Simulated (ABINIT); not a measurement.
## Quasiparticle gap of AgBr (Bromargyrite) in ABINIT

Aim: the G0W0 gap of AgBr (Bromargyrite) on PBE, step by step.

Main program and level: ABINIT 10.8.3; PBE and many-body steps on it, plane waves.

### 1. Set-up

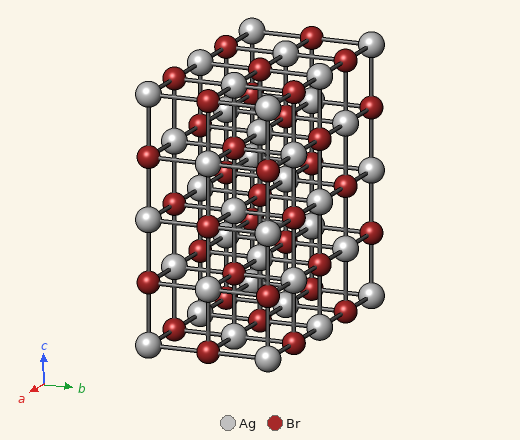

Start, viewed slightly off an axis; silver light grey, bromine red. 2×1×2 cells are drawn. This picture shows the conventional cell, with its axes. Some periodic images of atoms are drawn too.

The cell and positions come from the Crystallography Open Database and are kept as given unless a step says otherwise.

### 2. Ground state

This step: ABINIT 10.8.3; DFT, PBE, plane waves, norm-conserving pseudopotentials.

The ground-state density comes first.

The input, run.abi:

```
acell 3*1.0 Angstrom
rprim 
  0.000000000000 2.887250000000 2.887250000000
  2.887250000000 0.000000000000 2.887250000000
  2.887250000000 2.887250000000 0.000000000000
ntypat 2
znucl 47 35
natom 2
typat 1 2
xred 
  0.000000000000 0.000000000000 0.000000000000
  0.500000000000 0.500000000000 0.500000000000
pp_dirpath "pseudos"
pseudos "Ag.upf, Br.upf"
ecut 37
ngkpt 6 6 6
nshiftk 1
shiftk 0 0 0
kptopt 1
chksymbreak 0
nband 18
occopt 1
tolvrs 1e-10
nstep 60
prtwf 0
optforces 0
optstress 0
indata_prefix "in"
outdata_prefix "out"
tmpdata_prefix "tmp"
```

On the command line:

```sh
OMP_NUM_THREADS=1 mpirun -n 8 abinit run.abi > log
```

Numbers of over 12 decimals in the logs are rounded to 6 here.

The program printed:

```text
.Version 10.8.3 of ABINIT. v10.8.2 released Aug 2026.

 Symmetries : space group Fm -3 m (#225); Bravais cF (face-center cubic)
================================================================================
 Values of the parameters that define the memory need of the present run
     intxc =       0    ionmov =       0      iscf =       7    lmnmax =       6
     lnmax =       6     mgfft =      45  mpssoang =       3    mqgrid =    3001
     natom =       2  nloc_mem =       1    nspden =       1   nspinor =       1
    nsppol =       1      nsym =      48    n1xccc =    2501    ntypat =       2
    occopt =       1   xclevel =       2
-    mband =          18        mffmem =           1         mkmem =           2
       mpw =        3515          nfft =       91125          nkpt =          16
================================================================================
  Rough estimation (10% accuracy) of disk space for files :
================================================================================

--------------------------------------------------------------------------------
------------- Echo of variables that govern the present computation ------------
--------------------------------------------------------------------------------
 -outvars: echo values of preprocessed input variables --------
            acell      1.8897261259E+00  1.8897261259E+00  1.8897261259E+00 Bohr

      chksymbreak           0
             ecut      3.70000000E+01 Hartree
-          fftalg         312

              ixc     -101130
              kpt      0.00000000E+00  0.00000000E+00  0.00000000E+00
                       1.66666667E-01  0.00000000E+00  0.00000000E+00
                       3.33333333E-01  0.00000000E+00  0.00000000E+00
                       5.00000000E-01  0.00000000E+00  0.00000000E+00
                       1.66666667E-01  1.66666667E-01  0.00000000E+00
                       3.33333333E-01  1.66666667E-01  0.00000000E+00
                       5.00000000E-01  1.66666667E-01  0.00000000E+00
                      -3.33333333E-01  1.66666667E-01  0.00000000E+00
                      -1.66666667E-01  1.66666667E-01  0.00000000E+00
   [... 5 further rows ...]
                      -3.33333333E-01  3.33333333E-01  1.66666667E-01
                      -3.33333333E-01  5.00000000E-01  1.66666667E-01
         kptrlatt        6    0    0      0    6    0      0    0    6
          kptrlen      4.62966435E+01
P           mkmem           2
            natom           2
            nband          18
            ngfft          45      45      45
             nkpt          16
            nstep          60
             nsym          48
           ntypat           2
              occ      2.000000  2.000000  2.000000  2.000000  2.000000  2.000000
                       2.000000  2.000000  2.000000  2.000000  2.000000  2.000000
                       2.000000  0.000000  0.000000  0.000000  0.000000  0.000000
        optforces           0
        optstress           0
            prtwf           0
            rprim      0.0000000000E+00  2.8872500000E+00  2.8872500000E+00
[...]
spgroup         225

           tolvrs      1.00000000E-10

             xred      0.0000000000E+00  0.0000000000E+00  0.0000000000E+00
[...]
znucl       47.00000   35.00000

================================================================================

 chkinp: Checking input parameters for consistency.

================================================================================
== DATASET  1 ==================================================================
-   mpi_nproc: 8, omp_nthreads: 1 (-1 if OMP is not activated)

--- !DatasetInfo
iteration_state: {dtset: 1, }
dimensions: {natom: 2, nkpt: 16, mband: 18, nsppol: 1, nspinor: 1, nspden: 1, mpw: 3515, }
cutoff_energies: {ecut:  37.0, pawecutdg:  -1.0, }
electrons: {nelect:   2.60000000E+01, charge:   0.00000000E+00, occopt:   1.00000000E+00, tsmear:   1.00000000E-02, }

 Real(R)+Recip(G) space primitive vectors, cartesian coordinates (Bohr,Bohr^-1):
 R(1)=  0.0000000  5.4561118  5.4561118  G(1)= -0.0916404  0.0916404  0.0916404
 R(2)=  5.4561118  0.0000000  5.4561118  G(2)=  0.0916404 -0.0916404  0.0916404
 R(3)=  5.4561118  5.4561118  0.0000000  G(3)=  0.0916404  0.0916404 -0.0916404
 Unit cell volume ucvol=  3.2484768E+02 bohr^3
 Angles (23,13,12)=  6.00000000E+01  6.00000000E+01  6.00000000E+01 degrees

 getcut: wavevector=  0.0000  0.0000  0.0000  ngfft=  45  45  45
         ecut(hartree)=     37.000   => boxcut(ratio)=   2.08252

--- Pseudopotential description ------------------------------------------------
- Ag Generated using ONCVPSP code by D. R. Hamann
- 47.00000  19.00000  171031                  znucl, zion, pspdat
12 -101130 2 -1 1538                          pspcod,pspxc,lmax,lloc,mmax
     nproj     2     2     2
  pspatm : epsatm=   27.55768671
         --- l  ekb(1:nproj) -->
[...]
pspatm: atomic psp has been read  and splines computed

- Br Generated using ONCVPSP code by D. R. Hamann
- 35.00000   7.00000  171031                  znucl, zion, pspdat
12 -101130 2 -1 1098                          pspcod,pspxc,lmax,lloc,mmax
     nproj     2     2     2
  pspatm : epsatm=   11.64859065
         --- l  ekb(1:nproj) -->
[...]
2    2.589748    0.385882
 pspatm: atomic psp has been read  and splines computed

   1.01936321E+03                                ecore*ucvol(ha*bohr**3)
--------------------------------------------------------------------------------

_setup2: Arith. and geom. avg. npw (full set) are    3492.727    3492.710

================================================================================

--- !BeginCycle
iteration_state: {dtset: 1, }
solver: {iscf: 7, nstep: 60, nline: 4, wfoptalg: 0, }
tolerances: {tolvrs: 1.00E-10, }

     iter   Etot(hartree)      deltaE(h)  residm     vres2
 ETOT  1  -170.55367081920    -1.706E+02 2.277E-01 8.928E+01
 ETOT  2  -170.77179972359    -2.181E-01 5.234E-02 2.577E+01
 ETOT  3  -170.77456752245    -2.768E-03 9.878E-03 8.805E-01
 ETOT  4  -170.77474853044    -1.810E-04 2.697E-04 1.035E-01
 ETOT  5  -170.77475412196    -5.592E-06 2.135E-04 3.543E-03
 ETOT  6  -170.77475429011    -1.681E-07 1.401E-04 5.676E-04
 ETOT  7  -170.77475433908    -4.897E-08 1.123E-04 8.952E-07
 ETOT  8  -170.77475433915    -7.617E-11 6.452E-05 1.690E-08
 ETOT  9  -170.77475433914     1.262E-11 5.126E-05 9.343E-11

 At SCF step    9       vres2   =  9.34E-11 < tolvrs=  1.00E-10 =>converged.

--- !ResultsGS
iteration_state: {dtset: 1, }
comment   : Summary of ground state results
lattice_vectors:
- [  0.0000000,   5.4561118,   5.4561118, ]
- [  5.4561118,   0.0000000,   5.4561118, ]
- [  5.4561118,   5.4561118,   0.0000000, ]
lattice_lengths: [   7.71611,    7.71611,    7.71611, ]
lattice_angles: [ 60.000,  60.000,  60.000, ] # degrees, (23, 13, 12)
lattice_volume:   3.2484768E+02
convergence: {deltae:  1.262E-11, res2:  9.343E-11, residm:  5.126E-05, diffor:  0.000E+00, }
etotal    :  -1.70774754E+02
entropy   :   0.00000000E+00
fermie    :   1.71325998E-01
cartesian_stress_tensor: null
pressure_GPa: null
xred      :
- [  0.0000E+00,   0.0000E+00,   0.0000E+00, Ag]
- [  5.0000E-01,   5.0000E-01,   5.0000E-01, Br]
cartesian_forces: null
force_length_stats: {min: null, max: null, mean: null, }

 Integrated electronic density in atomic spheres:
 ------------------------------------------------
 Atom  Sphere_radius  Integrated_density
    1        2.00000         16.40320830
    2        2.00000          4.19234767
================================================================================

 ----iterations are completed or convergence reached----

 Mean square residual over all n,k,spin=   17.826E-08; max=  51.263E-06
 reduced coordinates (array xred) for    2 atoms
       0.000000000000      0.000000000000      0.000000000000
       0.500000000000      0.500000000000      0.500000000000
 rms dE/dt=  0.0000E+00; max dE/dt=  0.0000E+00; dE/dt below (all hartree)
    1       0.000000000000      0.000000000000      0.000000000000
    2       0.000000000000      0.000000000000      0.000000000000

 cartesian coordinates (angstrom) at end:
    1      0.000000     0.000000     0.000000
    2      2.887250     2.887250     2.887250
 length scales=  1.889726125908  1.889726125908  1.889726125908 bohr
              =  1.000000000000  1.000000000000  1.000000000000 angstroms
 prteigrs : about to open file out_EIG
 Fermi (or HOMO) energy (hartree) =   0.17133   Average Vxc (hartree)=  -0.36970
 Eigenvalues (hartree) for nkpt=  16  k points:
 kpt#   1, nband= 18, wtk=  0.00463, kpt=  0.0000  0.0000  0.0000 (reduced coord)
  -3.13926   -1.79869   -1.79869   -1.79869   -0.37877    0.07132    0.07132    0.07132
   0.07133    0.07133    0.10269    0.10269    0.10269    0.19618    0.53633    0.53633
   0.53633    0.58355
 prteigrs : prtvol=0 or 1, do not print more k-points.

--- !EnergyTerms
iteration_state     : {dtset: 1, }
comment             : Components of total free energy in Hartree
kinetic             :  5.76890731150913E+01
hartree             :  5.25853306808621E+01
xc                  : -2.83645811271827E+01
Ewald energy        : -9.94143125350049E+01
psp_core            :  3.13797289705744E+00
local_psp           : -1.56571385305270E+02
non_local_psp       :  1.63147935305957E-01
total_energy        : -1.70774754339141E+02
total_energy_eV     : -4.64701780138489E+03
band_energy         : -1.66197525756750E+01

== END DATASET(S) ==============================================================
================================================================================

 -outvars: echo values of variables after computation  --------
           etotal     -1.7077475434E+02
            nband          18
             nkpt          16
          spgroup         225
 [... the other variables as echoed above ...]

 Calculation completed.
```

Wall time 6.1 s (8 MPI ranks of Arm Neoverse V2, shared host); peak memory 0.6 GiB.

This step gave:

* total energy: -4647.0178 eV
* gap: 0.6762 eV
* k of the valence top: 0.5, 0, 0
* k of the conduction bottom: 0, 0, 0
* least direct gap: 2.544 eV

The gap is indirect, with the least direct gap 1.87 eV higher.

### 3. Bands along the symmetry lines

The cheap functional maps the bands first; the places of the edges decide which points the dearer methods must see.

The input, run.abi:

```
acell 3*1.0 Angstrom
rprim 
  0.000000000000 2.887250000000 2.887250000000
  2.887250000000 0.000000000000 2.887250000000
  2.887250000000 2.887250000000 0.000000000000
ntypat 2
znucl 47 35
natom 2
typat 1 2
xred 
  0.000000000000 0.000000000000 0.000000000000
  0.500000000000 0.500000000000 0.500000000000
pp_dirpath "pseudos"
pseudos "Ag.upf, Br.upf"
ecut 37
iscf -2
irdden 1
kptopt 0
nkpt 50
kpt 
  0.00000000 0.00000000 0.00000000
  0.06250000 0.00000000 0.06250000
  0.12500000 0.00000000 0.12500000
  0.18750000 0.00000000 0.18750000
  0.25000000 0.00000000 0.25000000
  0.31250000 0.00000000 0.31250000
  0.37500000 0.00000000 0.37500000
  0.43750000 0.00000000 0.43750000
  0.50000000 0.00000000 0.50000000
  0.51562500 0.03125000 0.51562500
  0.53125000 0.06250000 0.53125000
  0.54687500 0.09375000 0.54687500
  0.56250000 0.12500000 0.56250000
  0.57812500 0.15625000 0.57812500
  0.59375000 0.18750000 0.59375000
  0.60937500 0.21875000 0.60937500
  0.62500000 0.25000000 0.62500000
  0.37500000 0.37500000 0.75000000
  0.32812500 0.32812500 0.65625000
  0.28125000 0.28125000 0.56250000
  0.23437500 0.23437500 0.46875000
  0.18750000 0.18750000 0.37500000
  0.14062500 0.14062500 0.28125000
  0.09375000 0.09375000 0.18750000
  0.04687500 0.04687500 0.09375000
  0.00000000 0.00000000 0.00000000
  0.06250000 0.06250000 0.06250000
  0.12500000 0.12500000 0.12500000
  0.18750000 0.18750000 0.18750000
  0.25000000 0.25000000 0.25000000
  0.31250000 0.31250000 0.31250000
  0.37500000 0.37500000 0.37500000
  0.43750000 0.43750000 0.43750000
  0.50000000 0.50000000 0.50000000
  0.50000000 0.46875000 0.53125000
  0.50000000 0.43750000 0.56250000
  0.50000000 0.40625000 0.59375000
  0.50000000 0.37500000 0.62500000
  0.50000000 0.34375000 0.65625000
  0.50000000 0.31250000 0.68750000
  0.50000000 0.28125000 0.71875000
  0.50000000 0.25000000 0.75000000
  0.50000000 0.21875000 0.71875000
  0.50000000 0.18750000 0.68750000
  0.50000000 0.15625000 0.65625000
  0.50000000 0.12500000 0.62500000
  0.50000000 0.09375000 0.59375000
  0.50000000 0.06250000 0.56250000
  0.50000000 0.03125000 0.53125000
  0.50000000 0.00000000 0.50000000
istwfk *1
nband 20
nbdbuf 2
tolwfr 1e-08
nstep 40
prtwf 0
prtvol 0
indata_prefix "in"
outdata_prefix "out"
tmpdata_prefix "tmp"
```

The program printed:

```text
.Version 10.8.3 of ABINIT. v10.8.2 released Aug 2026.

 Symmetries : space group Fm -3 m (#225); Bravais cF (face-center cubic)
[... echo of the input left out ...]
== DATASET  1 ==================================================================
-   mpi_nproc: 8, omp_nthreads: 1 (-1 if OMP is not activated)

--- !DatasetInfo
iteration_state: {dtset: 1, }
dimensions: {natom: 2, nkpt: 50, mband: 20, nsppol: 1, nspinor: 1, nspden: 1, mpw: 3523, }
cutoff_energies: {ecut:  37.0, pawecutdg:  -1.0, }
electrons: {nelect:   2.60000000E+01, charge:   0.00000000E+00, occopt:   1.00000000E+00, tsmear:   1.00000000E-02, }

 Real(R)+Recip(G) space primitive vectors, cartesian coordinates (Bohr,Bohr^-1):
 R(1)=  0.0000000  5.4561118  5.4561118  G(1)= -0.0916404  0.0916404  0.0916404
 R(2)=  5.4561118  0.0000000  5.4561118  G(2)=  0.0916404 -0.0916404  0.0916404
 R(3)=  5.4561118  5.4561118  0.0000000  G(3)=  0.0916404  0.0916404 -0.0916404
 Unit cell volume ucvol=  3.2484768E+02 bohr^3
 Angles (23,13,12)=  6.00000000E+01  6.00000000E+01  6.00000000E+01 degrees

 getcut: wavevector=  0.0000  0.0000  0.0000  ngfft=  45  45  45
         ecut(hartree)=     37.000   => boxcut(ratio)=   2.08252

--- Pseudopotential description ------------------------------------------------
- Ag Generated using ONCVPSP code by D. R. Hamann
- 47.00000  19.00000  171031                  znucl, zion, pspdat
12 -101130 2 -1 1538                          pspcod,pspxc,lmax,lloc,mmax
     nproj     2     2     2
  pspatm : epsatm=   27.55768671
         --- l  ekb(1:nproj) -->
             0    9.557566   -0.414742
             1    3.443234   -0.133519
             2   -1.597169   -0.391124
 pspatm: atomic psp has been read  and splines computed

- Br Generated using ONCVPSP code by D. R. Hamann
- 35.00000   7.00000  171031                  znucl, zion, pspdat
12 -101130 2 -1 1098                          pspcod,pspxc,lmax,lloc,mmax
     nproj     2     2     2
  pspatm : epsatm=   11.64859065
         --- l  ekb(1:nproj) -->
[...]
pspatm: atomic psp has been read  and splines computed

--------------------------------------------------------------------------------

================================================================================
 prteigrs : about to open file out_EIG
 Non-SCF case, kpt    1 (  0.00000  0.00000  0.00000), residuals and eigenvalues=
  2.55E-09  1.16E-09  1.69E-09  6.89E-09  1.71E-09  2.91E-09  9.78E-09  9.93E-09
  5.41E-09  7.74E-09  4.62E-09  8.12E-09  6.66E-09  7.12E-10  4.94E-09  7.58E-09
  2.75E-09  7.04E-09  8.50E-09  2.22E-09
 -3.1393E+00 -1.7987E+00 -1.7987E+00 -1.7987E+00 -3.7877E-01  7.1318E-02
  7.1318E-02  7.1318E-02  7.1331E-02  7.1331E-02  1.0269E-01  1.0269E-01
  1.0269E-01  1.9618E-01  5.3632E-01  5.3632E-01  5.3632E-01  5.8355E-01
  6.0253E-01  6.0253E-01
 Non-SCF case, kpt    2 (  0.06250  0.00000  0.06250), residuals and eigenvalues=
[...]
6.0453E-01  6.1555E-01
 Non-SCF case, kpt    3 (  0.12500  0.00000  0.12500), residuals and eigenvalues=
[...]
7.86E-09  6.35E-09  4.00E-06  4.30E-05
[...]
6.4412E-01  6.4481E-01
[...]
Non-SCF case, kpt   49 (  0.50000  0.03125  0.53125), residuals and eigenvalues=
[...]
7.1649E-01  7.2088E-01
 Non-SCF case, kpt   50 (  0.50000  0.00000  0.50000), residuals and eigenvalues=
[...]
6.1753E-02  7.0441E-02  7.0441E-02  7.6982E-02  8.5740E-02  8.5740E-02
  8.9025E-02  2.3161E-01  4.3198E-01  5.0194E-01  5.7441E-01  5.7441E-01
  7.1947E-01  7.1977E-01

--- !ResultsGS
iteration_state: {dtset: 1, }
comment   : Summary of ground state results
lattice_vectors:
- [  0.0000000,   5.4561118,   5.4561118, ]
- [  5.4561118,   0.0000000,   5.4561118, ]
- [  5.4561118,   5.4561118,   0.0000000, ]
lattice_lengths: [   7.71611,    7.71611,    7.71611, ]
lattice_angles: [ 60.000,  60.000,  60.000, ] # degrees, (23, 13, 12)
lattice_volume:   3.2484768E+02
convergence: {deltae:  0.000E+00, res2:  0.000E+00, residm:  9.983E-09, diffor:  0.000E+00, }
etotal    :  -1.70774754E+02
entropy   :   0.00000000E+00
fermie    :   1.71325998E-01
cartesian_stress_tensor: null
pressure_GPa: null
xred      :
- [  0.0000E+00,   0.0000E+00,   0.0000E+00, Ag]
- [  5.0000E-01,   5.0000E-01,   5.0000E-01, Br]
cartesian_forces: null
force_length_stats: {min: null, max: null, mean: null, }

 Integrated electronic density in atomic spheres:
 ------------------------------------------------
 Atom  Sphere_radius  Integrated_density
[...]
================================================================================

 ----iterations are completed or convergence reached----

 Mean square residual over all n,k,spin=   45.901E-10; max=  99.828E-10
 reduced coordinates (array xred) for    2 atoms
       0.000000000000      0.000000000000      0.000000000000
       0.500000000000      0.500000000000      0.500000000000

 cartesian coordinates (angstrom) at end:
[...]
length scales=  1.889726125908  1.889726125908  1.889726125908 bohr
              =  1.000000000000  1.000000000000  1.000000000000 angstroms
 prteigrs : about to open file out_EIG
 Eigenvalues (hartree) for nkpt=  50  k points:
 kpt#   1, nband= 20, wtk=  1.00000, kpt=  0.0000  0.0000  0.0000 (reduced coord)
[...]
kpt#   2, nband= 20, wtk=  1.00000, kpt=  0.0625  0.0000  0.0625 (reduced coord)
[...]
kpt#   3, nband= 20, wtk=  1.00000, kpt=  0.1250  0.0000  0.1250 (reduced coord)
[...]
kpt#  49, nband= 20, wtk=  1.00000, kpt=  0.5000  0.0313  0.5313 (reduced coord)
[...]
0.56817    0.57582    0.71649    0.72088
 kpt#  50, nband= 20, wtk=  1.00000, kpt=  0.5000  0.0000  0.5000 (reduced coord)
  -3.13926   -1.79875   -1.79872   -1.79872   -0.36207    0.01888    0.06175    0.07044
   0.07044    0.07698    0.08574    0.08574    0.08902    0.23161    0.43198    0.50194
   0.57441    0.57441    0.71947    0.71977

== END DATASET(S) ==============================================================
================================================================================

 -outvars: echo values of variables after computation  --------
            nband          20
             nkpt          50
          spgroup         225
 [... the other variables as echoed above ...]

 Calculation completed.
```

Run time: 8.9 s. Hardware: 8 MPI ranks; peak memory 0.54 GiB.

Numbers from this step:

| Quantity | Value |
| --- | --- |
| gap | 0.6762 eV |
| k of the valence top | 0.5, 0.5, 0.5 |
| k of the conduction bottom | 0, 0, 0 |
| least direct gap | 2.544 eV |

The gap is 0.676 eV, as in the run before at this level.

Electronic bands along the path, in eV, zero at the top of the highest filled band:

```
    point  band 10  band 11  band 12  band 13  band 14  band 15  band 16  band 17
        Γ    -2.72    -1.87    -1.87    -1.87     0.68     9.93     9.93     9.93
        X    -2.57    -2.33    -2.33    -2.24     1.64     7.09     9.00    10.97
        U    -2.38    -2.16    -1.97    -1.17     2.98     6.84     8.21     9.15
jump to K    -2.38    -2.16    -1.97    -1.17     2.98     6.84     8.21     9.15
        Γ    -2.72    -1.87    -1.87    -1.87     0.68     9.93     9.93     9.93
        L    -2.43    -2.10     0.00     0.00     3.79     6.49     6.81     6.81
        W    -2.32    -2.23    -2.23    -1.48     3.76     7.15     7.68     7.68
        X    -2.57    -2.33    -2.33    -2.24     1.64     7.09     9.00    10.97
```

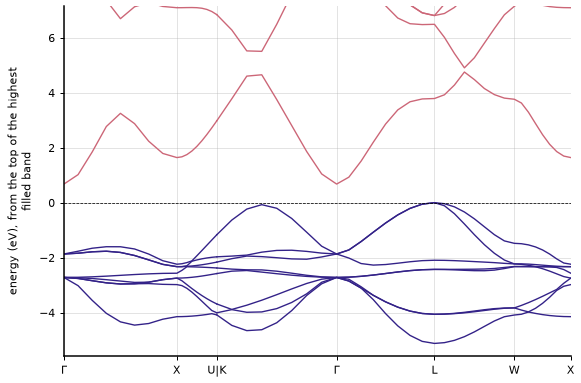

Electronic bands along the path; lines of filled and empty bands in two colours.

(Part 1 of 2 ends here.)

[Paths, hosts, dates, memory and timing lines, banners, echoed tables and standing remarks are left out of the program output.]

[Logs are printed without paths, hosts, clocks, repeated set-up lines and the standing remarks that a program may print on its own settings, such as how far it seeks lower states.]

[Runs of the session that timed out or met a known fault of the program may be left out.]

[Hosts, paths, dates, database ids (printed as entryN), source tags and the programs' standing remarks are cut or masked in the printed files.]

[G0W0 gaps are taken among the corrected bands and points alone; a level outside them can change the order at an edge.]

[Where the unnamed code stands beside ABINIT at settings called matched, ABINIT's density can come from a denser mesh and the files from another edition; pairs whose starting gaps differed by over 0.03 eV were left out, so agreement reads better than it is.]
